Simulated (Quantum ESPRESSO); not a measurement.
**Bands by layer and vacuum level of monolayer T-MgBr2**

Aim: the bands that angle-resolved photoemission would see on monolayer T-MgBr2, and the vacuum level.

Main program and level: Quantum ESPRESSO 7.5; DFT, PBEsol, plane waves, ultrasoft GBRV pseudopotentials, scalar-relativistic.

**1. The starting structure**

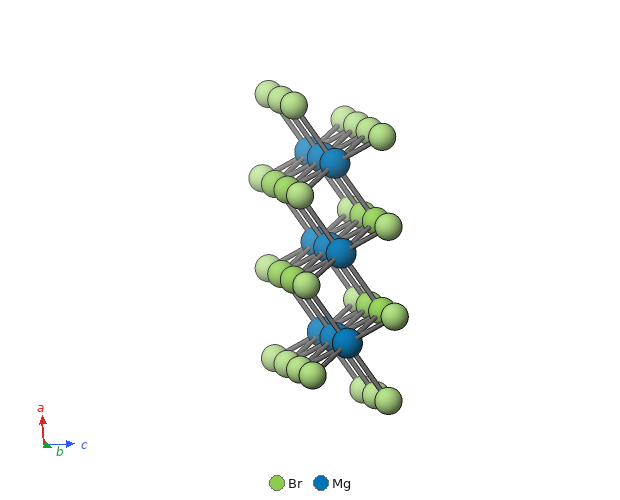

The starting structure, seen from the side, with the c axis across the page (bromine green, magnesium blue). 2×2×1 cells are drawn. Some periodic images of atoms are drawn too.

The cell holds 3 atoms: 2 Br and 1 Mg. Cell: a = 3.810 Å, b = 3.810 Å, c = 18.130 Å, α = 90.0°, β = 90.0°, γ = 120.0°. It derives from MgBr2. How the cell was made: sheets cut from a layered crystal; 1 sheet; biaxial strain (%): 0. Regions: L1, 1 atom (1 Br); L2, 1 atom (1 Mg); L3, 1 atom (1 Br). Vacuum lies along c.

**2. Relaxing the atoms**

The cut or typed positions aren't at rest, and spectra shift with geometry, so the relaxation comes first. A dispersion term is on.

Input file relax.in:

```
&control
  calculation = 'relax'
  prefix = 'pes'
  outdir = './tmp'
  pseudo_dir = './pp'
  tprnfor = .true.
  nstep = 45
  forc_conv_thr = 0.00117
/
&system
  ibrav = 0
  nat = 3
  ntyp = 2
  ecutwfc = 40.0
  ecutrho = 200.0
  occupations = 'smearing'
  nbnd = 20
  smearing = 'fd'
  degauss = 0.00147
  vdw_corr = 'dft-d3'
  dftd3_version = 4
/
&electrons
  conv_thr = 1.8e-08
  mixing_beta = 0.3
  electron_maxstep = 120
  mixing_mode = 'local-TF'
/
&ions
/
ATOMIC_SPECIES
Br 79.9040 br_pbesol_v1.4.uspp.F.UPF
Mg 24.3050 mg_pbesol_v1.4.uspp.F.UPF
CELL_PARAMETERS angstrom
 3.810000000 0.000000000 0.000000000
 -1.905000000 3.299556788 0.000000000
 0.000000000 0.000000000 18.130000000
ATOMIC_POSITIONS crystal
Br 0.333333333 0.666666667 0.586321015
Mg 0.000000000 0.000000000 0.500000000
Br 0.666666667 0.333333333 0.413678985
K_POINTS automatic
6 6 1 0 0 0
```

Command:

```console
> OMP_NUM_THREADS=1 mpirun -n 4 pw.x -nk 4 -in relax.in > relax.out
```

Output:

```text
Program PWSCF v.7.5 starts

     This program is part of the open-source Quantum ESPRESSO suite
     for quantum simulation of materials; please cite
         "P. Giannozzi et al., J. Phys.:Condens. Matter 21 395502 (2009);
         "P. Giannozzi et al., J. Phys.:Condens. Matter 29 465901 (2017);
         "P. Giannozzi et al., J. Chem. Phys. 152 154105 (2020);
          URL
     in publications or presentations arising from this work. More details at

     Parallel version (MPI & OpenMP), running on       4 processor cores
     Number of MPI processes:                 4
     Threads/MPI process:                     1

     MPI processes distributed on     1 nodes
     51320 MiB available memory on the printing compute node when the environment starts

     Current dimensions of program PWSCF are:
     Max number of different atomic species (ntypx) = 10
     Max number of k-points (npk) =  40000
     Max angular momentum in pseudopotentials (lmaxx) =  4
     Message from routine setup:
     using ibrav=0 with symmetry is DISCOURAGED, use correct ibrav instead

     K-points division:     npool     =       4
     Subspace diagonalization in iterative solution of the eigenvalue problem:
     a serial algorithm will be used

     G-vector sticks info
     --------------------
     sticks:   dense  smooth     PW     G-vecs:    dense   smooth      PW
     Sum         721     583    163                73403    52667    8505

     Using Slab Decomposition

     bravais-lattice index     =            0
     lattice parameter (alat)  =       7.1999  a.u.
     unit-cell volume          =    1538.0661 (a.u.)^3
     number of atoms/cell      =            3
     number of atomic types    =            2
     number of electrons       =        24.00
     number of Kohn-Sham states=           20
     kinetic-energy cutoff     =      40.0000  Ry
     charge density cutoff     =     200.0000  Ry
     scf convergence threshold =      1.8E-08
     mixing beta               =       0.3000
     number of iterations used =            8  local-TF  mixing
     energy convergence thresh.=      1.0E-04
     force convergence thresh. =      1.2E-03
     Exchange-correlation= SLA  PW   PSX  PSC
                           (   1   4  10   8   0   0   0)
     nstep                     =           45

     celldm(1)=   7.199857  celldm(2)=   0.000000  celldm(3)=   0.000000
     celldm(4)=   0.000000  celldm(5)=   0.000000  celldm(6)=   0.000000

     crystal axes: (cart. coord. in units of alat)
               a(1) = (   1.000000   0.000000   0.000000 )
               a(2) = (  -0.500000   0.866025   0.000000 )
               a(3) = (   0.000000   0.000000   4.758530 )

     reciprocal axes: (cart. coord. in units 2 pi/alat)
               b(1) = (  1.000000  0.577350 -0.000000 )
               b(2) = (  0.000000  1.154701  0.000000 )
               b(3) = (  0.000000 -0.000000  0.210149 )

     PseudoPot. # 1 for Br read from file:
     ./pp/br_pbesol_v1.4.uspp.F.UPF
     Pseudo is Ultrasoft + core correction, Zval =  7.0
     Generated by new atomic code, or converted to UPF format
     Using radial grid of  879 points,  6 beta functions with:
                l(1) =   0
                l(2) =   0
                l(3) =   1
                l(4) =   1
                l(5) =   2
                l(6) =   2
     Q(r) pseudized with  8 coefficients,  rinner =    1.200   1.200   1.200
                                                       1.200   1.200

     PseudoPot. # 2 for Mg read from file:
     ./pp/mg_pbesol_v1.4.uspp.F.UPF
     Pseudo is Ultrasoft, Zval = 10.0
     Generated by new atomic code, or converted to UPF format
     Using radial grid of  821 points,  7 beta functions with:
                l(1) =   0
                l(2) =   0
                l(3) =   0
                l(4) =   1
                l(5) =   1
                l(6) =   2
                l(7) =   2
     Q(r) pseudized with  8 coefficients,  rinner =    1.200   1.200   1.200
                                                       1.200   1.200

     atomic species   valence    mass     pseudopotential
     Br                7.00    79.90400     Br( 1.00)
     Mg               10.00    24.30500     Mg( 1.00)

     12 Sym. Ops., with inversion, found

   Cartesian axes

     site n.     atom                  positions (alat units)
         1        Br     tau(   1) = (  -0.0000000   0.5773503   2.7900262  )
         2        Mg     tau(   2) = (   0.0000000   0.0000000   2.3792651  )
         3        Br     tau(   3) = (   0.5000000   0.2886751   1.9685039  )

     --------------------------------------------
     DFT-D3 Dispersion Correction (3-body terms):
     --------------------------------------------
       Reference C6 values for interpolation:

         atom   Coordination number   C6
         Mg         0.000          1366.75
         Mg         0.963           902.54
         Mg         1.950           351.12
         Br         0.000           334.26
         Br         0.997           338.48

       Values used:

         atom   Coordination number  R0_AB[au]  C6      C8
         Br         3.206            3.181    338.47  21401.43
         Mg         6.446            3.292    351.12  31436.69
         Br         3.206            3.181    338.47  21401.43

         Molecular C6 ( Ry / a.u.^6 ) =      3020.53

     number of k points=     7  Fermi-Dirac smearing, width (Ry)=  0.0015
                       cart. coord. in units 2pi/alat
        k(    1) = (   0.0000000   0.0000000   0.0000000), wk =   0.0555556
        k(    2) = (   0.0000000   0.1924501   0.0000000), wk =   0.3333333
        k(    3) = (   0.0000000   0.3849002   0.0000000), wk =   0.3333333
        k(    4) = (   0.0000000  -0.5773503   0.0000000), wk =   0.1666667
        k(    5) = (   0.1666667   0.2886751   0.0000000), wk =   0.3333333
        k(    6) = (   0.1666667   0.4811252   0.0000000), wk =   0.6666667
        k(    7) = (   0.3333333   0.5773503   0.0000000), wk =   0.1111111

     Dense  grid:    73403 G-vectors     FFT dimensions: (  36,  36, 160)

     Smooth grid:    52667 G-vectors     FFT dimensions: (  30,  30, 144)

     Estimated max dynamical RAM per process >     120.49 MB

     Estimated total dynamical RAM >     428.20 MB

     Initial potential from superposition of free atoms

     starting charge      23.6997, renormalised to      24.0000

     negative rho (up, down):  4.376E-04 0.000E+00
     Starting wfcs are   13 randomized atomic wfcs +    7 random wfcs

     total cpu time spent up to now is        3.4 secs

[...]
6.0756   6.0756   6.1785   6.5614

     the Fermi energy is    -1.1766 ev

!    total energy              =    -206.50523649 Ry
     estimated scf accuracy    <          3.7E-10 Ry
     smearing contrib. (-TS)   =       0.00000000 Ry
     internal energy E=F+TS    =    -206.50523649 Ry

     The total energy is F=E-TS. E is the sum of the following terms:
     one-electron contribution =    -640.31513698 Ry
     hartree contribution      =     318.30921704 Ry
     xc contribution           =     -56.07180065 Ry
     ewald contribution        =     171.60523531 Ry
     DFT-D3 Dispersion         =      -0.03275120 Ry

     convergence has been achieved in  10 iterations

[...]
Forces acting on atoms (cartesian axes, Ry/au):

     atom    1 type  1   force =    -0.00000000    0.00000000    0.00012074
     atom    2 type  2   force =     0.00000000    0.00000000    0.00000000
     atom    3 type  1   force =     0.00000000   -0.00000000   -0.00012074

     Total force =     0.000171     Total SCF correction =     0.000015
     Energy error            =      1.3E-04 Ry
     Gradient error          =      1.2E-04 Ry/Bohr

     number of scf cycles    =   6
     number of bfgs steps    =   5

     energy             old  =    -206.5051053642 Ry
     energy             new  =    -206.5052364947 Ry

     CASE: energy            _new < energy            _old

     new trust radius        =       0.0009835891 bohr
     new conv_thr            =       0.0000000002 Ry

ATOMIC_POSITIONS (crystal)
Br               0.3333333330        0.6666666670        0.5827413141
Mg               0.0000000000        0.0000000000        0.5000000000
Br               0.6666666670        0.3333333330        0.4172586859

     XML data file
     NEW-OLD atomic charge density approx. for the potential

     negative rho (up, down):  7.946E-05 0.000E+00

     total cpu time spent up to now is       94.3 secs

     per-process dynamical memory:    66.1 Mb

     Self-consistent Calculation

     iteration #  1     ecut=    40.00 Ry     beta= 0.30
     Davidson diagonalization with overlap
     ethr =  1.00E-06,  avg # of iterations =  2.0

     Threshold (ethr) on eigenvalues was too large:
     Diagonalizing with lowered threshold

     Davidson diagonalization with overlap
     ethr =  7.67E-09,  avg # of iterations =  5.0

     negative rho (up, down):  7.949E-05 0.000E+00

     total cpu time spent up to now is       96.2 secs

     total energy              =    -206.50523658 Ry
     estimated scf accuracy    <       0.00000004 Ry

     iteration #  2     ecut=    40.00 Ry     beta= 0.30
     Davidson diagonalization with overlap
     ethr =  1.65E-10,  avg # of iterations =  5.1

     negative rho (up, down):  8.032E-05 0.000E+00

     total cpu time spent up to now is       97.5 secs

     total energy              =    -206.50523660 Ry
     estimated scf accuracy    <       0.00000003 Ry

     iteration #  3     ecut=    40.00 Ry     beta= 0.30
     Davidson diagonalization with overlap
     ethr =  1.31E-10,  avg # of iterations =  2.0

     negative rho (up, down):  8.040E-05 0.000E+00

     total cpu time spent up to now is       98.7 secs

     total energy              =    -206.50523660 Ry
     estimated scf accuracy    <          1.4E-09 Ry

     iteration #  4     ecut=    40.00 Ry     beta= 0.30
     Davidson diagonalization with overlap
     ethr =  5.80E-12,  avg # of iterations =  5.1

     negative rho (up, down):  8.046E-05 0.000E+00

     total cpu time spent up to now is      100.0 secs

     total energy              =    -206.50523661 Ry
     estimated scf accuracy    <          8.2E-10 Ry

     iteration #  5     ecut=    40.00 Ry     beta= 0.30
     Davidson diagonalization with overlap
     ethr =  3.44E-12,  avg # of iterations =  1.1

     negative rho (up, down):  8.070E-05 0.000E+00

     total cpu time spent up to now is      101.2 secs

     total energy              =    -206.50523661 Ry
     estimated scf accuracy    <          7.1E-10 Ry

     iteration #  6     ecut=    40.00 Ry     beta= 0.30
     Davidson diagonalization with overlap
     ethr =  2.98E-12,  avg # of iterations =  1.0

     negative rho (up, down):  7.942E-05 0.000E+00

     total cpu time spent up to now is      102.0 secs

     End of self-consistent calculation

          k = 0.0000 0.0000 0.0000 (  6603 PWs)   bands (ev):

[...]
4.1678   5.0188   5.0188   5.2484

          k = 0.0000 0.1925 0.0000 (  6581 PWs)   bands (ev):

[...]
4.0973   4.8090   5.1181   5.4884

          k = 0.0000 0.3849 0.0000 (  6570 PWs)   bands (ev):

[...]
4.7331   5.3454   5.6073   5.7797

          k = 0.0000-0.5774 0.0000 (  6588 PWs)   bands (ev):

   -77.7109 -44.6704 -44.6680 -44.6678 -16.9943 -16.8502  -7.3728  -6.7999
    -5.1754  -5.0658  -4.5572  -4.3752   1.5134   2.7902   3.3013   4.6920
     5.7057   6.0892   6.2426   6.5607

          k = 0.1667 0.2887 0.0000 (  6559 PWs)   bands (ev):

   -77.7110 -44.6690 -44.6682 -44.6677 -17.2747 -16.9104  -6.7647  -5.9958
    -5.5140  -4.7075  -4.5599  -4.2636   2.5938   3.4310   3.4905   4.3259
     4.4531   4.9067   5.1518   5.5634

          k = 0.1667 0.4811 0.0000 (  6581 PWs)   bands (ev):

   -77.7109 -44.6700 -44.6683 -44.6680 -17.0079 -16.8386  -7.1157  -6.5762
    -5.6854  -5.2208  -4.7379  -4.4053   2.2535   3.5388   3.9787   4.6087
     5.3177   5.5675   6.1784   6.3602

          k = 0.3333 0.5774 0.0000 (  6567 PWs)   bands (ev):

   -77.7109 -44.6694 -44.6694 -44.6679 -16.8649 -16.8649  -6.9040  -6.3764
    -6.3764  -5.7367  -4.6058  -4.6058   2.5087   4.1747   4.1747   5.6120
     6.0765   6.0765   6.1792   6.5598

     the Fermi energy is    -1.1773 ev

!    total energy              =    -206.50523661 Ry
     estimated scf accuracy    <          9.6E-11 Ry
     smearing contrib. (-TS)   =       0.00000000 Ry
     internal energy E=F+TS    =    -206.50523661 Ry

     The total energy is F=E-TS. E is the sum of the following terms:
     one-electron contribution =    -640.22621643 Ry
     hartree contribution      =     318.26445113 Ry
     xc contribution           =     -56.07145891 Ry
     ewald contribution        =     171.56073599 Ry
     DFT-D3 Dispersion         =      -0.03274839 Ry

     convergence has been achieved in   6 iterations

     negative rho (up, down):  7.942E-05 0.000E+00

     Forces acting on atoms (cartesian axes, Ry/au):

     atom    1 type  1   force =     0.00000000    0.00000000   -0.00000248
     atom    2 type  2   force =     0.00000000    0.00000000    0.00000000
     atom    3 type  1   force =    -0.00000000   -0.00000000    0.00000248

     Total force =     0.000004     Total SCF correction =     0.000022
     SCF correction compared to forces is large: reduce conv_thr to get better values
     Energy error            =      1.1E-07 Ry
     Gradient error          =      2.5E-06 Ry/Bohr

     bfgs converged in   7 scf cycles and   6 bfgs steps
     (criteria: energy <  1.0E-04 Ry, force <  1.2E-03 Ry/Bohr)

     End of BFGS Geometry Optimization

     Final energy             =    -206.5052366094 Ry

     File ./tmp/pes.bfgs deleted, as requested
Begin final coordinates

ATOMIC_POSITIONS (crystal)
Br               0.3333333330        0.6666666670        0.5827413141
Mg               0.0000000000        0.0000000000        0.5000000000
Br               0.6666666670        0.3333333330        0.4172586859
End final coordinates

     XML data file, charge density, pseudopotentials, collected wavefunctions

     Called by init_run:

     Called by electrons:

     Called by c_bands:

     Called by *egterg:

     Called by h_psi:
                                        0.00s GPU  (     700 calls)

     General routines

     Parallel routines

=------------------------------------------------------------------------------=
   JOB DONE.
=------------------------------------------------------------------------------=
```

The job ended after 1.7 min (4 MPI ranks of Intel Xeon at 2.70GHz, shared host).

Step by step:

```tsv
step	energy less that of the first step (eV)	largest force (eV/Å)
1	0.0000	0.3718
2	-0.0054	0.3306
3	-0.0106	0.2840
4	-0.0168	0.2126
5	-0.0228	0.1030
6	-0.0246	0.0031
7	-0.0246	0.0001
```

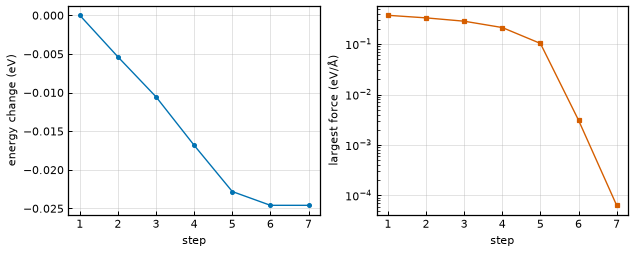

Energy and largest force along the relaxation.

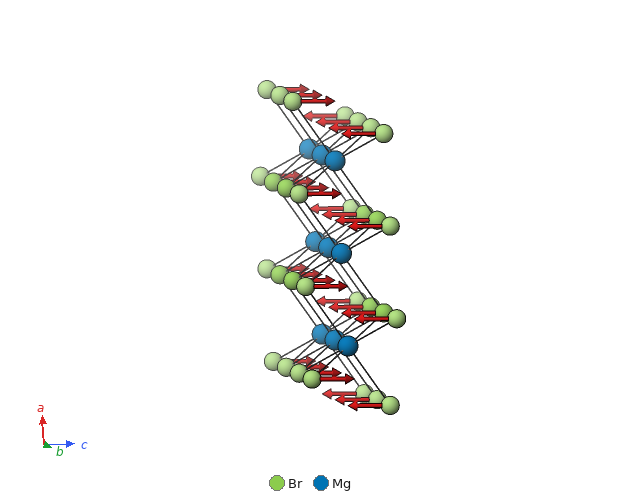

Displacements in the relaxation, exaggerated; the longest in the cell stands for 0.06 Å. 2×2×1 cells are drawn. Some periodic images of atoms are drawn too.

The atoms that moved most (Å):

```tsv
atom	dx	dy	dz	length
Br1	0.000	0.000	-0.065	0.065
Br3	0.000	0.000	0.065	0.065
```

The relaxed structure:

```cif
data_structure
_symmetry_space_group_name_H-M 'P 1'
_symmetry_Int_Tables_number 1
_cell_length_a 3.8100
_cell_length_b 3.8100
_cell_length_c 18.1300
_cell_angle_alpha 90.000
_cell_angle_beta 90.000
_cell_angle_gamma 120.000
_cell_volume 227.92
loop_
_atom_site_label
_atom_site_type_symbol
_atom_site_fract_x
_atom_site_fract_y
_atom_site_fract_z
_atom_site_occupancy
Br1 Br 0.33333 0.66667 0.58274 1
Mg2 Mg 0.00000 0.00000 0.50000 1
Br3 Br 0.66667 0.33333 0.41726 1
```

This step gave:

```yaml
free_energy: -2809.6469 eV
fermi_energy: -1.177 eV
gap_on_the_k_mesh: 4.846 eV
```

The relaxation ends 8.2 meV an atom lower, with a largest force of 6.4e-5 eV/Å.

[end of part 1 of 3]

[Logs are printed without paths, hosts, clocks, repeated set-up lines and the standing remarks that a program may print on its own settings, such as how far it seeks lower states.]

[Hosts, paths, dates, database ids (printed as entryN), source tags and the programs' standing remarks are cut or masked in the printed files.]

[Maps of the electrostatic potential energy from the unnamed code leave out the sawtooth potential of an applied field or a dipole correction, so their vacuum need not be flat; work functions include it.]
